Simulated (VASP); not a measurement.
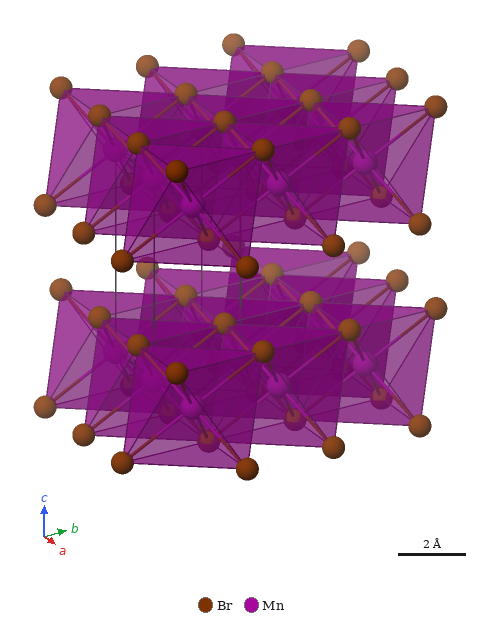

The input geometry (polyhedral view of the cell of the calculation, repeated 2 × 2 × 1, seen slightly off an axis; polyhedra are completed across the faces of the cell). An atom can appear more than once, as a periodic image.

# Band-structure run, with input and output: MnBr2 (part 1 of 2)

System: MnBr2 (P-3m1, 3 atoms in the cell).
Method: Kohn-Sham DFT of a periodic cell, r2SCAN, spin-orbit coupling, VASP PAW PBE potentials, recommended, spin-polarised (VASP 6.6.1).

The structure derives from an entry of the Crystallography Open Database.

**INCAR**
```
PREC = Accurate
ENCUT = 520
EDIFF = 1E-6
ISMEAR = 0
SIGMA = 0.02
LREAL = F
LASPH = T
NELM = 150
ALGO = Normal
ISIF = 2
LWAVE = F
LCHARG = F
MAGMOM = 0 0 0 0 0 0 2.828 2.828 0
LORBIT = 11
LSORBIT = T
GGA_COMPAT = F
LORBMOM = T
LMAXMIX = 4
METAGGA = R2SCAN
LMIXTAU = T
KPAR = 2
```

**KPOINTS**
```
Automatic mesh
0
Gamma
  6 6 4
```

**KPOINTS_OPT**
```
path GMKGALHA,LM,KH
15
line-mode
reciprocal
 0.0000000000  0.0000000000  0.0000000000  G
 0.5000000000  0.0000000000  0.0000000000  M

 0.5000000000  0.0000000000  0.0000000000  M
 0.3333333333  0.3333333333  0.0000000000  K

 0.3333333333  0.3333333333  0.0000000000  K
 0.0000000000  0.0000000000  0.0000000000  G

 0.0000000000  0.0000000000  0.0000000000  G
 0.0000000000  0.0000000000  0.5000000000  A

 0.0000000000  0.0000000000  0.5000000000  A
 0.5000000000  0.0000000000  0.5000000000  L

 0.5000000000  0.0000000000  0.5000000000  L
 0.3333333333  0.3333333333  0.5000000000  H

 0.3333333333  0.3333333333  0.5000000000  H
 0.0000000000  0.0000000000  0.5000000000  A

 0.5000000000  0.0000000000  0.5000000000  L
 0.5000000000  0.0000000000  0.0000000000  M

 0.3333333333  0.3333333333  0.0000000000  K
 0.3333333333  0.3333333333  0.5000000000  H
```

**POSCAR**
```
MnBr2
1.0
    3.8200000000      0.0000000000      0.0000000000
   -1.9100000000      3.3082170425      0.0000000000
    0.0000000000      0.0000000000      6.1900000000
Br Mn
2 1
Direct
    0.6666666667      0.3333333333      0.7500000000
    0.3333333333      0.6666666667      0.2500000000
    0.0000000000      0.0000000000      0.0000000000
```

Hardware: 2 threads of Intel Xeon @ 2.90GHz (Ice Lake), 64 GiB of memory available, shared host.

Command:
```bash
cat potpaw_PBE.64/Br/POTCAR potpaw_PBE.64/Mn_pv/POTCAR > POTCAR
mpirun -np 2 vasp_ncl > vasp.out
```

**OSZICAR**
```
N       E                     dE             d eps       ncg     rms          rms(c)
DAV:   1     0.230121909448E+03    0.23012E+03   -0.14010E+04  6184   0.146E+03
DAV:   2    -0.228567709981E+02   -0.25298E+03   -0.24290E+03  5928   0.372E+02
DAV:   3    -0.498406000184E+02   -0.26984E+02   -0.26610E+02  6620   0.120E+02
DAV:   4    -0.506299006052E+02   -0.78930E+00   -0.78689E+00  6568   0.209E+01
DAV:   5    -0.506402435631E+02   -0.10343E-01   -0.10338E-01  6408   0.283E+00    0.108E+01
DAV:   6    -0.453462219661E+02    0.52940E+01   -0.10548E+01  6000   0.409E+01    0.112E+01
DAV:   7    -0.451235071278E+02    0.22271E+00   -0.99662E-01  5656   0.112E+01    0.716E+00
DAV:   8    -0.446843964254E+02    0.43911E+00   -0.21018E-01  5604   0.643E+00    0.412E+00
DAV:   9    -0.450866074434E+02   -0.40221E+00   -0.30415E-01  5528   0.614E+00    0.781E-01
DAV:  10    -0.450626872808E+02    0.23920E-01   -0.42101E-02  5856   0.294E+00    0.248E-01
DAV:  11    -0.450970239320E+02   -0.34337E-01   -0.28527E-02  5572   0.157E+00    0.180E-01
DAV:  12    -0.450984953328E+02   -0.14714E-02   -0.15488E-02  5660   0.106E+00    0.135E-01
DAV:  13    -0.450987568698E+02   -0.26154E-03   -0.85650E-03  5640   0.731E-01    0.877E-02
DAV:  14    -0.450985880827E+02    0.16879E-03   -0.53555E-03  5684   0.590E-01    0.638E-02
DAV:  15    -0.450992567016E+02   -0.66862E-03   -0.46258E-03  5648   0.557E-01    0.382E-02
DAV:  16    -0.450992836330E+02   -0.26931E-04   -0.38047E-03  5640   0.509E-01    0.420E-02
DAV:  17    -0.450996300015E+02   -0.34637E-03   -0.13614E-03  5648   0.364E-01    0.279E-02
DAV:  18    -0.450995265368E+02    0.10346E-03   -0.15363E-03  5776   0.374E-01    0.231E-02
DAV:  19    -0.450996162398E+02   -0.89703E-04   -0.12768E-03  5700   0.344E-01    0.245E-02
DAV:  20    -0.450995724920E+02    0.43748E-04   -0.10536E-03  5768   0.324E-01    0.278E-02
DAV:  21    -0.450995921606E+02   -0.19669E-04   -0.78295E-04  5644   0.286E-01    0.203E-02
DAV:  22    -0.450996161543E+02   -0.23994E-04   -0.75597E-04  5660   0.278E-01    0.197E-02
DAV:  23    -0.450995683665E+02    0.47788E-04   -0.10307E-03  5672   0.309E-01    0.177E-02
DAV:  24    -0.450996027291E+02   -0.34363E-04   -0.50109E-04  5632   0.226E-01    0.128E-02
DAV:  25    -0.450996097963E+02   -0.70672E-05   -0.41306E-04  5636   0.182E-01    0.936E-03
DAV:  26    -0.450996286951E+02   -0.18899E-04   -0.68041E-05  5700   0.825E-02    0.640E-03
DAV:  27    -0.450996438292E+02   -0.15134E-04   -0.60014E-05  5680   0.773E-02    0.728E-03
DAV:  28    -0.450996335134E+02    0.10316E-04   -0.79124E-05  5664   0.844E-02    0.800E-03
DAV:  29    -0.450996432417E+02   -0.97282E-05   -0.75034E-05  5636   0.819E-02    0.925E-03
DAV:  30    -0.450996446223E+02   -0.13807E-05   -0.17282E-05  5816   0.426E-02    0.869E-03
DAV:  31    -0.450996466990E+02   -0.20767E-05   -0.92124E-06  5636   0.287E-02    0.907E-03
DAV:  32    -0.450996443861E+02    0.23129E-05   -0.28906E-06  5756   0.162E-02    0.891E-03
DAV:  33    -0.450996427456E+02    0.16404E-05   -0.10809E-05  5640   0.314E-02    0.872E-03
DAV:  34    -0.450996459679E+02   -0.32223E-05   -0.11542E-05  5684   0.318E-02    0.785E-03
DAV:  35    -0.450996478709E+02   -0.19030E-05   -0.24050E-05  5680   0.460E-02    0.731E-03
DAV:  36    -0.450996476199E+02    0.25109E-06   -0.22124E-05  5612   0.438E-02    0.697E-03
DAV:  37    -0.450996454503E+02    0.21696E-05   -0.87688E-06  5628   0.289E-02    0.582E-03
DAV:  38    -0.450996493845E+02   -0.39342E-05   -0.86685E-06  5600   0.293E-02    0.552E-03
DAV:  39    -0.450996484202E+02    0.96436E-06   -0.69560E-06  5632   0.258E-02
   1 F= -.45099648E+02 E0= -.45099648E+02  d E =-.669642E-37  mag=     3.5348     3.5349     0.0001
       N       E                     dE             ncg
DAV:   1    -0.541558492490E+04   -0.39769E+05     6208
DAV:   2    -0.245821263596E+05   -0.19167E+05     6200
DAV:   3    -0.264384137106E+05   -0.18563E+04     6264
DAV:   4    -0.264886454361E+05   -0.50232E+02     6036
DAV:   5    -0.264894109506E+05   -0.76551E+00     6404
DAV:   6    -0.264894310824E+05   -0.20132E-01     6196
DAV:   7    -0.264894320126E+05   -0.93015E-03     7480
DAV:   8    -0.264894320302E+05   -0.17671E-04     4412
DAV:   9    -0.264894320312E+05   -0.97376E-06     3496
       N       E                     dE             ncg
DAV:   1     0.369502490628E+04   -0.53694E+05     4832
DAV:   2    -0.106175419493E+05   -0.14313E+05     4632
DAV:   3    -0.120125800464E+05   -0.13950E+04     4888
DAV:   4    -0.120468182951E+05   -0.34238E+02     4688
DAV:   5    -0.120473252960E+05   -0.50700E+00     5144
DAV:   6    -0.120473368461E+05   -0.11550E-01     4860
DAV:   7    -0.120473373628E+05   -0.51665E-03     5764
DAV:   8    -0.120473373750E+05   -0.12199E-04     3580
DAV:   9    -0.120473373755E+05   -0.59482E-06     2712
```

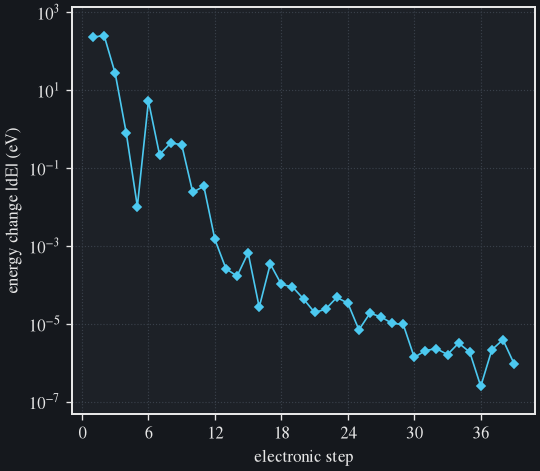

Convergence of the self-consistent field: energy change |dE| against the electronic step. It takes 39 electronic steps. The density is held fixed in the first few steps, and dE rises again when its update begins.

**Parts of OUTCAR**
```
PREC = Accurate
   ENCUT = 520
   EDIFF = 1E-6
   ISMEAR = 0
   LREAL = F
   LASPH = T
   NELM = 150
   ISIF = 2
   LORBIT = 11
   LSORBIT = T
   METAGGA = R2SCAN

 ion  position               nearest neighbor table
   1  0.667  0.333  0.750-   3 2.69   3 2.69   3 2.69
   2  0.333  0.667  0.250-   3 2.69   3 2.69   3 2.69
   3  0.000  0.000  0.000-   1 2.69   2 2.69   1 2.69   2 2.69   1 2.69   2 2.69

  LATTYP: Found a hexagonal cell.
 ALAT       =     3.8200000000
 C/A-ratio  =     1.6204188482

  Lattice vectors:

 A1 = (   3.8200000000,   0.0000000000,   0.0000000000)
 A2 = (  -1.9100000000,   3.3082170425,   0.0000000000)
 A3 = (   0.0000000000,   0.0000000000,   6.1900000000)

Analysis of symmetry for initial positions (statically):
=====================================================================
 Subroutine PRICEL returns:
 Original cell was already a primitive cell.

 Routine SETGRP: Setting up the symmetry group for a
 hexagonal supercell.

 Subroutine GETGRP returns: Found 12 space group operations
 (whereof 12 operations were pure point group operations)
 out of a pool of 24 trial point group operations.

The static configuration has the point symmetry D_3d.

Analysis of symmetry for dynamics (positions and initial velocities):
=====================================================================
 Subroutine PRICEL returns:
 Original cell was already a primitive cell.

 Routine SETGRP: Setting up the symmetry group for a
 hexagonal supercell.

 Subroutine GETGRP returns: Found 12 space group operations
 (whereof 12 operations were pure point group operations)
 out of a pool of 24 trial point group operations.

The dynamic configuration has the point symmetry D_3d.

Analysis of structural, dynamic, and magnetic symmetry:
=====================================================================
 Subroutine PRICEL returns:
 Original cell was already a primitive cell.

 Routine SETGRP: Setting up the symmetry group for a
 hexagonal supercell.

 Subroutine GETGRP returns: Found  2 space group operations
 (whereof  2 operations were pure point group operations)
 out of a pool of 24 trial point group operations.

The overall configuration has the point symmetry S_2 .

 Subroutine INISYM returns: Found  2 space group operations
 (whereof  2 operations are pure point group operations),
 and found     1 'primitive' translations

----------------------------------------------------------------------------------------

                                     Primitive cell

  volume of cell :      78.2254

  direct lattice vectors                    reciprocal lattice vectors
     3.820000000  0.000000000  0.000000000     0.261780105  0.151138814  0.000000000
    -1.910000000  3.308217042  0.000000000     0.000000000  0.302277628  0.000000000
     0.000000000  0.000000000  6.190000000     0.000000000  0.000000000  0.161550889

  length of vectors
     3.820000000  3.820000000  6.190000000     0.302277628  0.302277628  0.161550889

  position of ions in fractional coordinates (direct lattice)
     0.666666667  0.333333333  0.750000000
     0.333333333  0.666666667  0.250000000
     0.000000000  0.000000000  0.000000000

  ion indices of the primitive-cell ions
   primitive index   ion index
                 1           1
                 2           2
                 3           3

----------------------------------------------------------------------------------------

 KPOINTS: Automatic mesh

Automatic generation of k-mesh.
 Grid dimensions read from file:
 generate k-points for:    6    6    4

 Generating k-lattice:

  Cartesian coordinates                     Fractional coordinates (reciprocal lattice)
     0.043630017  0.025189802  0.000000000     0.166666667 -0.000000000  0.000000000
     0.000000000  0.050379605  0.000000000     0.000000000  0.166666667  0.000000000
     0.000000000  0.000000000  0.040387722     0.000000000  0.000000000  0.250000000

  Length of vectors
     0.050379605  0.050379605  0.040387722

  Shift w.r.t. Gamma in fractional coordinates (k-lattice)
     0.000000000  0.000000000  0.000000000

 Subroutine IBZKPT returns following result:
 ===========================================

 Found     76 irreducible k-points:

 Following reciprocal coordinates:
            Coordinates               Weight
  0.000000  0.000000  0.000000      1.000000
  0.166667 -0.000000  0.000000      2.000000
  0.000000  0.166667  0.000000      2.000000
 -0.166667  0.166667  0.000000      2.000000
  0.333333 -0.000000  0.000000      2.000000
  0.000000  0.333333  0.000000      2.000000
 -0.333333  0.333333  0.000000      2.000000
  0.500000  0.000000  0.000000      1.000000
  0.000000  0.500000  0.000000      1.000000
  0.500000  0.500000  0.000000      1.000000
  0.166667  0.166667  0.000000      2.000000
 -0.166667  0.333333  0.000000      2.000000
 -0.333333  0.166667  0.000000      2.000000
  0.333333  0.166667  0.000000      2.000000
 -0.166667  0.500000  0.000000      2.000000
  0.500000  0.333333  0.000000      2.000000
 -0.333333  0.500000  0.000000      2.000000
  0.166667  0.333333  0.000000      2.000000
  0.500000 -0.166667  0.000000      2.000000
  0.333333  0.333333  0.000000      2.000000
  0.000000  0.000000  0.250000      2.000000
  0.166667 -0.000000  0.250000      2.000000
  0.000000  0.166667  0.250000      2.000000
 -0.166667  0.166667  0.250000      2.000000
 [... further k-points ...]
   k-points           NKPTS =     76   k-points in BZ     NKDIM =     76   number of bands    NBANDS=     36
   number of dos      NEDOS =    301   number of ions     NIONS =      3
   total plane-waves  NPLWV =  37632
   dimension x,y,z NGX =    28 NGY =   28 NGZ =   48
   dimension x,y,z NGXF=    56 NGYF=   56 NGZF=   96
   ions per type =               2   1
   NGX,Y,Z   is equivalent  to a cutoff of  12.19, 12.19, 12.89 a.u.
   NGXF,Y,Z  is equivalent  to a cutoff of  24.37, 24.37, 25.78 a.u.
 SYSTEM =  unknown system
   PREC   = accura    normal or accurate (medium, high low for compatibility)
   ISTART =      0    job   : 0-new  1-cont  2-samecut
   ICHARG =      2    charge: 1-file 2-atom 10-const
   ISPIN  =      1    spin polarized calculation?
   LNONCOLLINEAR =      T non collinear calculations
   LSORBIT =      T    spin-orbit coupling
   LASPH  =      T    aspherical Exc in radial PAW
   ENCUT  =  520.0 eV  38.22 Ry    6.18 a.u.   7.10  7.10 11.51*2*pi/ulx,y,z
   NELM   =    150;   NELMIN=  2; NELMDL= -5     # of ELM steps
   EDIFF  = 0.1E-05   stopping-criterion for ELM
   LREAL  =      F    real-space projection
   EDIFFG = 0.1E-04   stopping-criterion for IOM
   NSW    =      0    number of steps for IOM
   IBRION =     -1    ionic relax: 0-MD 1-quasi-New 2-CG
   NFREE  =      0    steps in history (QN), initial steepest desc. (CG)
   ISIF   =      2    stress and relaxation
   ISYM   =      2    0-nonsym 1-usesym 2-fastsym
   POTIM  = 0.5000    time-step for ionic-motion
   TEBEG  =    0.0;   TEEND  =   0.0 temperature during run
   PSTRESS=    0.0 pullay stress
   NELECT =      27.0000    total number of electrons
   NUPDOWN=      -1.0000    fix difference up-down
   EMIN   =  10.00;   EMAX   =-10.00  energy-range for DOS
   EFERMI =   0.00;   METHOD = LEGACY
   ISMEAR =     0;   SIGMA  =   0.02  broadening in eV -4-tet -1-fermi 0-gaus
   EFERMI_NEDOS =   21; number of points for ismear=-14 and -15
   IALGO  =     38    algorithm
   IMIX   =      4    mixing-type and parameters
     AMIX     =   0.40;   BMIX     =  1.00
     AMIX_MAG =   1.60;   BMIX_MAG =  1.00
  volume/ion in A,a.u.               =      26.08       175.96
  Fermi-wavevector in a.u.,A,eV,Ry     =   1.148365  2.170096 17.942588  1.318743
  Thomas-Fermi vector in A             =   2.285041
   LORBIT       =     11    0 simple, 1 ext, 2 COOP (PROOUT), +10 PAW based schemes
   METAGGA = R2SCAN    functional components
   LHFCALC =     F    Hartree Fock is set to
   AEXX    =    0.0000 exact exchange contribution
   IVDW    =     0    specifies the selected vdW correction
   LEPSILON=     F    determine dielectric tensor
   LRPA    =     F    only Hartree local field effects (RPA)
 Gauss-broadening in eV      SIGMA  =   0.02
  energy-cutoff  :      520.00
  volume of cell :       78.23
 maximum number of plane-waves:      4254
   NGX = 15   NGY = 15   NGZ = 23

 number of electron      27.0000012 magnetization       3.5347440      3.5349578     -0.0000052

 number of electron      27.0000012 magnetization       3.5347585      3.5349443      0.0000769

 Free energy of the ion-electron system (eV)
  ---------------------------------------------------
  ext. energy  EPLUGINS =         0.00000000
  ---------------------------------------------------
  free energy    TOTEN  =       -45.09964842 eV

  energy without entropy =      -45.09964842  energy(sigma->0) =      -45.09964842

 E-fermi :   1.9289     XC(G=0):  -9.4301     alpha+bet : -7.9944

 val. band max:        1.7546994366   @ k =   0.0000   0.0000   0.5000
 cond. band min:       4.2563884403   @ k =   0.5000   0.5000   0.0000
 fundamental gap:      2.5016890037
 Fermi energy:         1.9288785390
```

The r2SCAN band structure with spin-orbit coupling behind this (3 atoms in its input) took 45 min on 2 MPI ranks of Intel Xeon Platinum 8375C (Ice Lake). The machine was shared with other jobs.
